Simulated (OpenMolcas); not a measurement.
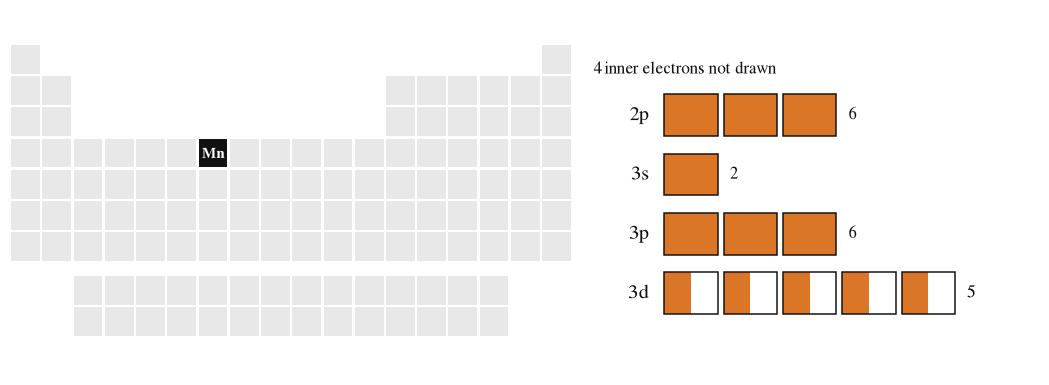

Left, the place of manganese in the periodic table; right, the outer shells of the leading configuration of the lowest level: a box for each of the 2l + 1 orbitals, shaded by the share of the shell that is filled, with the electron count at the right.

Run report: Mn²⁺, multiconfigurational calculation (part 1 of 2)

Mn²⁺, among 2 point charges of −1.5 e at 1.9 Å, linear (D∞h), whose field is part of the energies. Computed at this level: state-averaged CASSCF, active space 5 electrons in the shell 3d, basis ANO-RCC-VDZP, DKH2 scalar Hamiltonian, spin-orbit coupling by RASSI with atomic mean-field integrals (OpenMolcas).

### Input file
```
&GATEWAY
Coord
1

Mn 0.0 0.0 0.0
Basis=ANO-RCC-VDZP
Group=XYZ
NoMove
AngMom=0.0 0.0 0.0
AMFI
XField
1 Angstrom 0
0.000000 0.000000 1.900000 -1.500000
&SEWARD
&RASSCF
FileOrb=start.orb
Symmetry=1
Spin=6
nActEl=5 0 0
Inactive=3 6
Ras2=5 0
CIRoot=1 1 1
SDav=1
CIMx=300
Iter=120 100
PrWF=0.3
OrbListing=Nothing
MaxOrb=0
>>> COPY $Project.JobIph JOB001
&RASSCF
FileOrb=start.orb
Symmetry=1
Spin=4
nActEl=5 0 0
Inactive=3 6
Ras2=5 0
CIRoot=24 24 1
SDav=24
CIMx=300
Iter=120 100
PrWF=0.3
OrbListing=Nothing
MaxOrb=0
>>> COPY $Project.JobIph JOB002
&RASSCF
FileOrb=start.orb
Symmetry=1
Spin=2
nActEl=5 0 0
Inactive=3 6
Ras2=5 0
CIRoot=75 75 1
SDav=75
CIMx=300
Iter=120 100
PrWF=0.3
OrbListing=Nothing
MaxOrb=0
>>> COPY $Project.JobIph JOB003
&RASSI
NrOfJobIphs=3 1 24 75
1
1 2 3 4 5 6 7 8 9 10 11 12 13 14 15 16 17 18 19 20 21 22 23 24
1 2 3 4 5 6 7 8 9 10 11 12 13 14 15 16 17 18 19 20 21 22 23 24 25 26 27
28 29 30 31 32 33 34 35 36 37 38 39 40 41 42 43 44 45 46 47 48 49 50 51
52 53 54 55 56 57 58 59 60 61 62 63 64 65 66 67 68 69 70 71 72 73 74 75
IphNames
JOB001
JOB002
JOB003
EJob
SpinOrbit
DIPRint=1.0
SOCoupling=1000.0
Subsets=2
Property=9
'ANGMOM' 1 'ANGMOM' 2 'ANGMOM' 3 'MLTPL  1' 1 'MLTPL  1' 2 'MLTPL  1' 3
'AMFI' 1 'AMFI' 2 'AMFI' 3
SOProperty=3
'ANGMOM' 1 'ANGMOM' 2 'ANGMOM' 3
```

The file start.orb holds starting orbitals from an earlier step. A driver script formed the levels outside the program, from RASSI's spin-orbit matrix and the active-space energies, averaged over the components of each term or state.

Run as:
```bash
OMP_NUM_THREADS=1 MOLCAS_MEM=1689 MOLCAS_PROJECT=a pymolcas a.inp > a.log  # once for each step of the input, in one work folder
```

### The program's output (extracts)
```
--- SEWARD ---
Basis set label: MN.ANO-RCC...5S4P2D1F.

      Electronic valence basis set:
      ------------------
      Associated Effective Charge  25.000000 au
      Associated Actual Charge     25.000000 au
      Nuclear Model: Point charge

      Shell  nPrim  nBasis  Cartesian Spherical Contaminant
         s      21       5        X
         p      15       4        X
         d      10       2                 X
         f       6       1                 X
                  Relativistic Douglas-Kroll-Hess integrals:
                    - DKH order of Hamiltonian: 2
                    - DKH order of Properties : 0
                  Atomic mean-field integrals
--- RASSCF ---
Wave function specifications:
      -----------------------------

      Number of closed shell electrons          18
      Number of electrons in active shells       5
      Max number of holes in RAS1 space          0
      Max nr of electrons in RAS3 space          0
      Number of inactive orbitals                9
      Number of active orbitals                  5
      Number of secondary orbitals              20
      Spin quantum number                      2.5
      State symmetry                             1
Orbital specifications:
      -----------------------

      Symmetry species                           1   2
                                                ag  au
      Frozen orbitals                            0   0
      Inactive orbitals                          3   6
      Active orbitals                            5   0
      RAS1 orbitals                              0   0
      RAS2 orbitals                              5   0
      RAS3 orbitals                              0   0
      Secondary orbitals                         7  13
      Deleted orbitals                           0   0
      Number of basis functions                 15  19
      Number of CSFs                             1
      Number of root(s) required                 1
      Iter CI   SX   CI       RASSCF       Energy    max ROT     max BLB   max BLB  Level Ln srch  Step   QN
          iter iter root      energy       change     param      element    value   shift minimum  type update
 Nr of preliminary CI iterations:   1
      Total energies have been shifted. Add                -1000.00 au
        1   1    7    1  -158.25082579    0.00E+00  -9.44E-02    6  13 1  1.50E-01*  0.26   0.00    SX    NO
        2   1    7    1  -158.28245993   -3.16E-02*  5.72E-02    4  10 2  1.03E-01*  0.35   0.00    SX    NO
        3   1    6    1  -158.28870128   -6.24E-03*  1.73E-02    6  12 2 -4.78E-02*  0.27   0.00    SX    NO
        4   1    6    1  -158.29023609   -1.53E-03*  1.79E-02    4  10 2  2.60E-02*  0.30   0.00    SX    NO
        5   1    6    1  -158.29071246   -4.76E-04*  3.41E-03    6  12 2 -1.64E-02*  0.28   0.69    QN   YES
        6   1    6    1  -158.29090887   -1.96E-04*  4.63E-03    6  12 2 -2.06E-03*  0.29   1.17    QN   YES
        7   1    5    1  -158.29093075   -2.19E-05*  2.31E-03    6  13 1 -8.19E-04*  0.28   1.50    LS   YES
        8   1    6    1  -158.29093349   -2.73E-06* -8.94E-04    6  12 2  1.24E-03*  0.28   1.01    QN   YES
        9   1    5    1  -158.29093501   -1.53E-06* -1.81E-04    6  12 2  2.22E-04*  0.28   1.22    QN   YES
       10   1    4    1  -158.29093507   -5.68E-08* -1.12E-05    6  13 1 -1.44E-05   0.28   1.03    QN   YES
       11   1    3    1  -158.29093507   -5.02E-10   2.80E-06    8  15 1  3.54E-06   0.28   1.30    QN   YES
      Convergence after 11 iterations
       12   1    3    1  -158.29093507   -3.37E-11   2.80E-06    6  13 1  1.56E-07   0.28   1.30    QN   YES
      Natural orbitals and occupation numbers for root  1
      sym 1:   1.000000   1.000000   1.000000   1.000000   1.000000
::    RASSCF root number  1 Total energy:  -1158.29093507
--- RASSCF ---
Wave function specifications:
      -----------------------------

      Number of closed shell electrons          18
      Number of electrons in active shells       5
      Max number of holes in RAS1 space          0
      Max nr of electrons in RAS3 space          0
      Number of inactive orbitals                9
      Number of active orbitals                  5
      Number of secondary orbitals              20
      Spin quantum number                      1.5
      State symmetry                             1
Orbital specifications:
      -----------------------

      Symmetry species                           1   2
                                                ag  au
      Frozen orbitals                            0   0
      Inactive orbitals                          3   6
      Active orbitals                            5   0
      RAS1 orbitals                              0   0
      RAS2 orbitals                              5   0
      RAS3 orbitals                              0   0
      Secondary orbitals                         7  13
      Deleted orbitals                           0   0
      Number of basis functions                 15  19
      Number of CSFs                            24
      Number of root(s) required                24
      Iter CI   SX   CI       RASSCF       Energy    max ROT     max BLB   max BLB  Level Ln srch  Step   QN
          iter iter root      energy       change     param      element    value   shift minimum  type update
 Nr of preliminary CI iterations:   1
      Total energies have been shifted. Add                -1000.00 au
        1   1    5    0  -158.10797951    0.00E+00  -2.23E-02    5  12 1 -2.46E-02*  0.27   0.00    SX    NO
        2   1    6    0  -158.10935570   -1.38E-03*  6.51E-03    6  12 2 -2.79E-02*  0.24   0.00    SX    NO
        3   1    6    0  -158.10961566   -2.60E-04*  7.16E-03    5  10 2  1.06E-02*  0.26   0.00    SX    NO
        4   1    6    0  -158.10970259   -8.69E-05* -2.86E-03    6  12 2 -8.64E-03*  0.25   0.00    SX    NO
        5   1    5    0  -158.10973450   -3.19E-05*  1.61E-03    4  11 2  4.80E-03*  0.25   0.63    QN   YES
        6   1    5    0  -158.10975424   -1.97E-05* -7.91E-04    6   9 1  3.56E-04*  0.25   1.05    QN   YES
        7   1    5    0  -158.10975486   -6.25E-07* -7.46E-04    6   9 1  1.73E-04*  0.25   1.95    LS   YES
        8   1    5    0  -158.10975505   -1.93E-07*  7.30E-05    6  12 2 -2.03E-04*  0.25   1.00    QN   YES
        9   1    4    0  -158.10975510   -4.32E-08* -9.88E-06    5  12 1  1.66E-05   0.25   1.12    QN   YES
       10   1    3    0  -158.10975510   -5.84E-10  -8.77E-07    5  10 2  2.60E-06   0.25   1.04    QN   YES
      Convergence after 10 iterations
       11   1    3    0  -158.10975510   -6.37E-12  -8.77E-07    4  11 2  6.64E-07   0.25   1.04    QN   YES
      Natural orbitals and occupation numbers for root  1
      sym 1:   1.617758   1.000000   0.382242   1.000000   1.000000
      Natural orbitals and occupation numbers for root  2
      sym 1:   1.000000   1.000000   0.382242   1.000000   1.617758
      Natural orbitals and occupation numbers for root  3
      sym 1:   1.300049   0.699951   1.000000   0.699951   1.300049
::    RASSCF root number  1 Total energy:  -1158.16244977
::    RASSCF root number  2 Total energy:  -1158.16244977
::    RASSCF root number  3 Total energy:  -1158.15919395
::    RASSCF root number  4 Total energy:  -1158.15919395
::    RASSCF root number  5 Total energy:  -1158.15172637
::    RASSCF root number  6 Total energy:  -1158.15172637
::    RASSCF root number  7 Total energy:  -1158.14881961
::    RASSCF root number  8 Total energy:  -1158.14881961
::    RASSCF root number  9 Total energy:  -1158.14796056
::    RASSCF root number 10 Total energy:  -1158.14568260
::    RASSCF root number 11 Total energy:  -1158.14568260
::    RASSCF root number 12 Total energy:  -1158.12671202
::    RASSCF root number 13 Total energy:  -1158.12382973
::    RASSCF root number 14 Total energy:  -1158.12382973
::    RASSCF root number 15 Total energy:  -1158.11427302
::    RASSCF root number 16 Total energy:  -1158.09833094
::    RASSCF root number 17 Total energy:  -1158.09833094
::    RASSCF root number 18 Total energy:  -1158.04828300
::    RASSCF root number 19 Total energy:  -1158.03966900
::    RASSCF root number 20 Total energy:  -1158.03966900
::    RASSCF root number 21 Total energy:  -1158.03811398
::    RASSCF root number 22 Total energy:  -1158.03811398
::    RASSCF root number 23 Total energy:  -1158.03063093
::    RASSCF root number 24 Total energy:  -1158.03063093
--- RASSCF ---
Wave function specifications:
      -----------------------------

      Number of closed shell electrons          18
      Number of electrons in active shells       5
      Max number of holes in RAS1 space          0
      Max nr of electrons in RAS3 space          0
      Number of inactive orbitals                9
      Number of active orbitals                  5
      Number of secondary orbitals              20
      Spin quantum number                      0.5
      State symmetry                             1
Orbital specifications:
      -----------------------

      Symmetry species                           1   2
                                                ag  au
      Frozen orbitals                            0   0
      Inactive orbitals                          3   6
      Active orbitals                            5   0
      RAS1 orbitals                              0   0
      RAS2 orbitals                              5   0
      RAS3 orbitals                              0   0
      Secondary orbitals                         7  13
      Deleted orbitals                           0   0
      Number of basis functions                 15  19
      Number of CSFs                            75
      Number of root(s) required                75
      Iter CI   SX   CI       RASSCF       Energy    max ROT     max BLB   max BLB  Level Ln srch  Step   QN
          iter iter root      energy       change     param      element    value   shift minimum  type update
 Nr of preliminary CI iterations:   1
      Total energies have been shifted. Add                -1000.00 au
        1   1    6    0  -158.00210563    0.00E+00  -1.41E-02    5  12 1 -1.45E-02*  0.24   0.00    SX    NO
        2   1    6    0  -158.00257563   -4.70E-04*  4.39E-03    6  12 2 -1.71E-02*  0.22   0.00    SX    NO
        3   1    6    0  -158.00267100   -9.54E-05*  4.70E-03    5  10 2  7.30E-03*  0.23   0.00    SX    NO
        4   1    6    0  -158.00270643   -3.54E-05*  2.07E-03    6  12 2 -5.94E-03*  0.22   0.00    SX    NO
        5   1    6    0  -158.00272091   -1.45E-05*  1.10E-03    5  10 2  3.57E-03*  0.23   0.61    QN   YES
        6   1    5    0  -158.00273165   -1.07E-05* -4.46E-04    6   9 1  2.09E-04*  0.23   1.03    QN   YES
        7   1    5    0  -158.00273186   -2.06E-07* -4.59E-04    6   9 1  1.05E-04*  0.23   2.03    LS   YES
        8   1    5    0  -158.00273193   -7.16E-08*  2.90E-05    6  12 2 -9.91E-05   0.23   1.00    QN   YES
        9   1    4    0  -158.00273194   -1.06E-08* -3.69E-06    5  12 1  6.22E-06   0.23   1.08    QN   YES
       10   1    2    0  -158.00273194   -8.91E-11  -3.74E-07    5  10 2  1.28E-06   0.23   1.06    QN   YES
      Convergence after 10 iterations
       11   1    2    0  -158.00273194    0.00E+00  -3.74E-07    5  10 2  2.37E-07   0.23   1.06    QN   YES
      Natural orbitals and occupation numbers for root  1
      sym 1:   1.000000   1.000000   0.625500   1.187250   1.187250
      Natural orbitals and occupation numbers for root  2
      sym 1:   1.000000   1.000000   0.625500   1.187250   1.187250
      Natural orbitals and occupation numbers for root  3
      sym 1:   0.855150   0.855150   0.854311   1.217694   1.217694
::    RASSCF root number  1 Total energy:  -1158.09532186
::    RASSCF root number  2 Total energy:  -1158.09532186
::    RASSCF root number  3 Total energy:  -1158.09451988
::    RASSCF root number  4 Total energy:  -1158.09417377
::    RASSCF root number  5 Total energy:  -1158.09417377
::    RASSCF root number  6 Total energy:  -1158.09372073
::    RASSCF root number  7 Total energy:  -1158.09372073
::    RASSCF root number  8 Total energy:  -1158.09301564
::    RASSCF root number  9 Total energy:  -1158.09301564
::    RASSCF root number 10 Total energy:  -1158.09108321
::    RASSCF root number 11 Total energy:  -1158.09108321
::    RASSCF root number 12 Total energy:  -1158.08657833
::    RASSCF root number 13 Total energy:  -1158.08657833
::    RASSCF root number 14 Total energy:  -1158.07467168
::    RASSCF root number 15 Total energy:  -1158.07467168
::    RASSCF root number 16 Total energy:  -1158.07201415
::    RASSCF root number 17 Total energy:  -1158.07148540
::    RASSCF root number 18 Total energy:  -1158.07148540
::    RASSCF root number 19 Total energy:  -1158.07071151
::    RASSCF root number 20 Total energy:  -1158.07071151
::    RASSCF root number 21 Total energy:  -1158.06717438
::    RASSCF root number 22 Total energy:  -1158.06717438
::    RASSCF root number 23 Total energy:  -1158.06552536
::    RASSCF root number 24 Total energy:  -1158.06499970
::    RASSCF root number 25 Total energy:  -1158.06499970
::    RASSCF root number 26 Total energy:  -1158.06355962
::    RASSCF root number 27 Total energy:  -1158.06355962
::    RASSCF root number 28 Total energy:  -1158.06152197
::    RASSCF root number 29 Total energy:  -1158.06152197
::    RASSCF root number 30 Total energy:  -1158.05265644
```

(Continued in part 2.) Outcome of the run: converged.

Time and hardware: the OpenMolcas run behind this took 27 s of wall time on one thread of Arm Neoverse V1. The host was shared with other jobs.
